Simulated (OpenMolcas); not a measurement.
Multiconfigurational calculation, with input and output: Cr³⁺

- system: Cr³⁺, among 6 point charges of −2 e at 1.7 Å, tetragonal octahedron (D4h), axial distortion 1.09, whose field is part of the energies.
- method: state-averaged SS-CASPT2, IPEA shift 0.25, imaginary shift 0.1 hartree, closed shells 3s 3p correlated, active space 3 electrons in the shell 3d, basis ANO-RCC-VDZP, DKH2 scalar Hamiltonian, spin-orbit coupling by RASSI with atomic mean-field integrals (OpenMolcas)

**Summary**

| quantity | value |
| --- | --- |
| outcome | converged |
| energy of the lowest spin-free term | −1058.98539 hartree |
| energy of the lowest spin-orbit level | −1058.98550 hartree |
| CASPT2 correlation energy | −0.2631 hartree |
| largest spread among components of a term | 0.0 cm⁻¹ |
| lowest reference weight | 0.945 |
| hardware | 1 CPU thread, shared host |
| wall time | 2.8 s |

**Remarks**

To bear in mind: point charges lack covalency, field too small at true ligand charges.

**The input**
```
&GATEWAY
Coord
1

Cr 0.0 0.0 0.0
Basis=ANO-RCC-VDZP
Group=XYZ
NoMove
AngMom=0.0 0.0 0.0
AMFI
XField
3 Angstrom 0
1.700000 0.000000 0.000000 -2.000000
0.000000 1.700000 0.000000 -2.000000
0.000000 0.000000 1.853000 -2.000000
&SEWARD
&RASSCF
FileOrb=start.orb
Symmetry=1
Spin=4
nActEl=3 0 0
Inactive=3 6
Ras2=5 0
CIRoot=10 10 1
SDav=10
CIMx=300
Iter=120 100
PrWF=0.3
OrbListing=Nothing
MaxOrb=0
>>> COPY $Project.JobIph JOB001
&RASSCF
FileOrb=start.orb
Symmetry=1
Spin=2
nActEl=3 0 0
Inactive=3 6
Ras2=5 0
CIRoot=40 40 1
SDav=40
CIMx=300
Iter=120 100
PrWF=0.3
OrbListing=Nothing
MaxOrb=0
>>> COPY $Project.JobIph JOB002
&RASSI
NrOfJobIphs=2 10 40
1 2 3 4 5 6 7 8 9 10
1 2 3 4 5 6 7 8 9 10 11 12 13 14 15 16 17 18 19 20 21 22 23 24 25 26 27
28 29 30 31 32 33 34 35 36 37 38 39 40
IphNames
JOB001
JOB002
EJob
SpinOrbit
DIPRint=1.0
SOCoupling=1000.0
Subsets=2
Property=9
'ANGMOM' 1 'ANGMOM' 2 'ANGMOM' 3 'MLTPL  1' 1 'MLTPL  1' 2 'MLTPL  1' 3
'AMFI' 1 'AMFI' 2 'AMFI' 3
SOProperty=3
'ANGMOM' 1 'ANGMOM' 2 'ANGMOM' 3
>>> COPY JOB001 $Project.JobIph
&CASPT2
Multistate=10 1 2 3 4 5 6 7 8 9 10
NoMult
Frozen=2 3
IPEA=0.25
Imaginary=0.1
MaxIter=60
WThr=0.0 0.3 0.05
PrWF=0.5
NoMix
>>> COPY JOB002 $Project.JobIph
&CASPT2
Multistate=40 1 2 3 4 5 6 7 8 9 10 11 12 13 14 15 16 17 18 19 20 21 22
23 24 25 26 27 28 29 30 31 32 33 34 35 36 37 38 39 40
NoMult
Frozen=2 3
IPEA=0.25
Imaginary=0.1
MaxIter=60
WThr=0.0 0.3 0.05
PrWF=0.5
NoMix
```

The file start.orb holds starting orbitals from an earlier step. A driver script formed the levels outside the program, from RASSI's spin-orbit matrix and the CASPT2 energies (for multi-state variants, the effective Hamiltonian), averaged over the components of each term or state. The log and the time are those of the CASPT2 step.

**The program's output (extracts)**
```
--- CASPT2 ---
Orbital specifications:
      -----------------------

      Symmetry species                           1   2
                                                ag  au
      Frozen orbitals                            2   3
      Inactive orbitals                          1   3
      Active orbitals                            5   0
      Secondary orbitals                         7  13
      Deleted orbitals                           0   0
      Number of basis functions                 15  19
Type of calculation                        SS-CASPT2
      Fock operator                              state-specific
      IPEA shift                                 0.25
      Real shift                                 0.00
      Imaginary shift                            0.10
      The input orbitals will be transformed to quasi-canonical
Reference energy:       -1058.7223392272
      E2 (Non-variational):      -0.2629556684
      Shift correction:          -0.0000965284
      E2 (Variational):          -0.2630521968
      Total energy:           -1058.9853914240
      Residual norm:              0.0000004255
      Reference weight:           0.95643
      Contributions to the CASPT2 correlation energy
      Active & Virtual Only:         -0.0193759644
      One Inactive Excited:          -0.1132267951
      Two Inactive Excited:          -0.1303529089
Reference energy:       -1058.6851069777
      E2 (Non-variational):      -0.2608053428
      Shift correction:          -0.0000855913
      E2 (Variational):          -0.2608909342
      Total energy:           -1058.9459979119
      Residual norm:              0.0000002658
      Reference weight:           0.95703
      Contributions to the CASPT2 correlation energy
      Active & Virtual Only:         -0.0179110238
      One Inactive Excited:          -0.1129162983
      Two Inactive Excited:          -0.1299780208
::    CASPT2 Root  1     Total energy:  -1058.98539142
::    CASPT2 Root  2     Total energy:  -1058.94599791
::    CASPT2 Root  3     Total energy:  -1058.94599792
::    CASPT2 Root  4     Total energy:  -1058.93565267
::    CASPT2 Root  5     Total energy:  -1058.92475560
::    CASPT2 Root  6     Total energy:  -1058.90602018
::    CASPT2 Root  7     Total energy:  -1058.90602015
::    CASPT2 Root  8     Total energy:  -1058.86326836
::    CASPT2 Root  9     Total energy:  -1058.85691931
::    CASPT2 Root 10     Total energy:  -1058.85691931
--- CASPT2 ---
Orbital specifications:
      -----------------------

      Symmetry species                           1   2
                                                ag  au
      Frozen orbitals                            2   3
      Inactive orbitals                          1   3
      Active orbitals                            5   0
      Secondary orbitals                         7  13
      Deleted orbitals                           0   0
      Number of basis functions                 15  19
Type of calculation                        SS-CASPT2
      Fock operator                              state-specific
      IPEA shift                                 0.25
      Real shift                                 0.00
      Imaginary shift                            0.10
      The input orbitals will be transformed to quasi-canonical
Reference energy:       -1058.6349936583
      E2 (Non-variational):      -0.2751547393
      Shift correction:          -0.0001805741
      E2 (Variational):          -0.2753353134
      Total energy:           -1058.9103289716
      Residual norm:              0.0000004385
      Reference weight:           0.95152
      Contributions to the CASPT2 correlation energy
      Active & Virtual Only:         -0.0250109565
      One Inactive Excited:          -0.1173568536
      Two Inactive Excited:          -0.1327869291
Reference energy:       -1058.6327690774
      E2 (Non-variational):      -0.2742747499
      Shift correction:          -0.0001184032
      E2 (Variational):          -0.2743931531
      Total energy:           -1058.9071622305
      Residual norm:              0.0000004231
      Reference weight:           0.95253
      Contributions to the CASPT2 correlation energy
      Active & Virtual Only:         -0.0243585174
      One Inactive Excited:          -0.1171198485
      Two Inactive Excited:          -0.1327963840
::    CASPT2 Root  1     Total energy:  -1058.91032897
::    CASPT2 Root  2     Total energy:  -1058.90716223
::    CASPT2 Root  3     Total energy:  -1058.90476033
::    CASPT2 Root  4     Total energy:  -1058.90476033
::    CASPT2 Root  5     Total energy:  -1058.90290436
::    CASPT2 Root  6     Total energy:  -1058.88516851
::    CASPT2 Root  7     Total energy:  -1058.87945242
::    CASPT2 Root  8     Total energy:  -1058.87776003
::    CASPT2 Root  9     Total energy:  -1058.87776004
::    CASPT2 Root 10     Total energy:  -1058.86480105
::    CASPT2 Root 11     Total energy:  -1058.86480106
::    CASPT2 Root 12     Total energy:  -1058.85778799
::    CASPT2 Root 13     Total energy:  -1058.85706803
::    CASPT2 Root 14     Total energy:  -1058.85914492
::    CASPT2 Root 15     Total energy:  -1058.85302927
::    CASPT2 Root 16     Total energy:  -1058.85302929
::    CASPT2 Root 17     Total energy:  -1058.84659112
::    CASPT2 Root 18     Total energy:  -1058.84405622
::    CASPT2 Root 19     Total energy:  -1058.82449049
::    CASPT2 Root 20     Total energy:  -1058.82449048
::    CASPT2 Root 21     Total energy:  -1058.82070432
::    CASPT2 Root 22     Total energy:  -1058.81248612
::    CASPT2 Root 23     Total energy:  -1058.81248610
::    CASPT2 Root 24     Total energy:  -1058.79511736
::    CASPT2 Root 25     Total energy:  -1058.79343571
::    CASPT2 Root 26     Total energy:  -1058.79343570
::    CASPT2 Root 27     Total energy:  -1058.78444563
::    CASPT2 Root 28     Total energy:  -1058.79220410
::    CASPT2 Root 29     Total energy:  -1058.77167402
::    CASPT2 Root 30     Total energy:  -1058.78049141
```

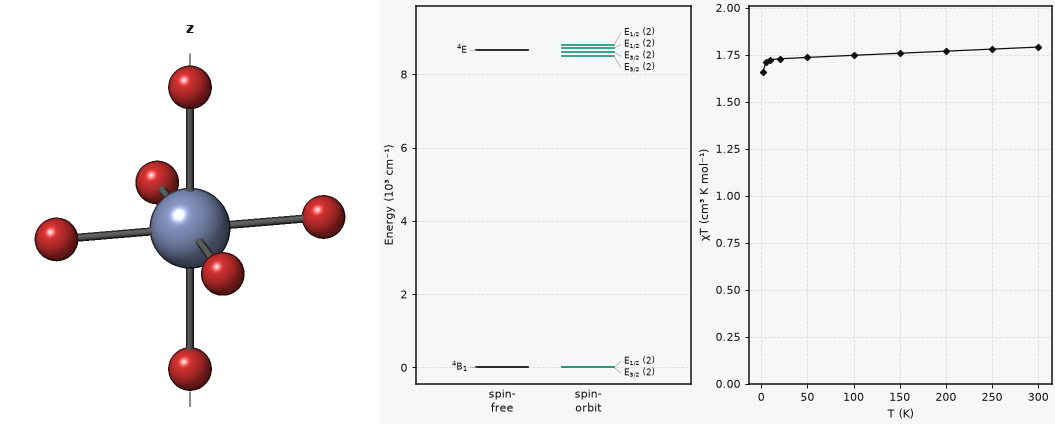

Cr³⁺ (3d³) among 6 point charges of −2 e at 1.7 Å, arranged as: tetragonal octahedron (D4h), axial distortion 1.09, with its levels and susceptibility. Labels give the representation in O, Td, D4 or D3 as the site allows (double group for half-integer spin) where it could be assigned and, in brackets, the degeneracy; spin-free states, where drawn, share the zero of the spin-orbit levels. Powder susceptibility by Van Vleck's formula. The ground level is E₃/₂, a Kramers doublet, 100 % from states of spin multiplicity 4. Its principal g values are 1.93, 3.82 and 3.82, easy-plane. The next level lies at 1.5 cm⁻¹ (E₁/₂). The lowest spin-free state is ⁴B₁, from the free-ion F term; of the same spin there follows at 8,650 cm⁻¹ (⁴E) above it. χT is 1.66 cm³ K mol⁻¹ at 2 K and 1.79 at 300 K, an effective moment of 3.78 μB.
